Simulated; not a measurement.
# Electron bands of W

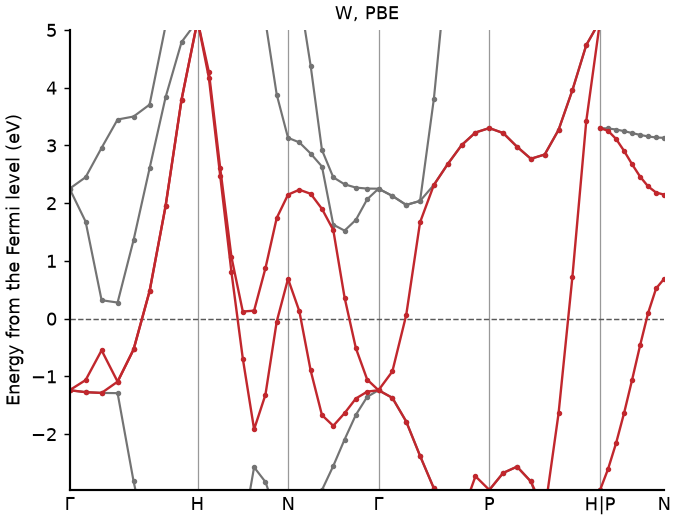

Tungsten (W) in the cubic space group Im3̄m; a = 3.165 Å. These bands were calculated with the PBE functional (a plane-wave cutoff of 420 eV and 11 × 11 × 11 k-points). Dots are the computed points. Zero is the Fermi level.

There is no gap: two bands pass through the Fermi level on the path. The lowest of them runs from −3.40 eV between P and Γ (about 25 % of the way from P) to 5.16 eV at H. Another, higher up, runs from −1.24 eV at Γ to 5.16 eV at H. Spin–orbit coupling is left out; with W in the crystal it would split and shift some of these bands, gaps included.

The run (SCF and bands, PBE, W, 1 atom, k-mesh 11×11×11, cutoff 420 eV) took 6.6 s on 4 threads of Intel Xeon Platinum 8488C (Sapphire Rapids), shared host.
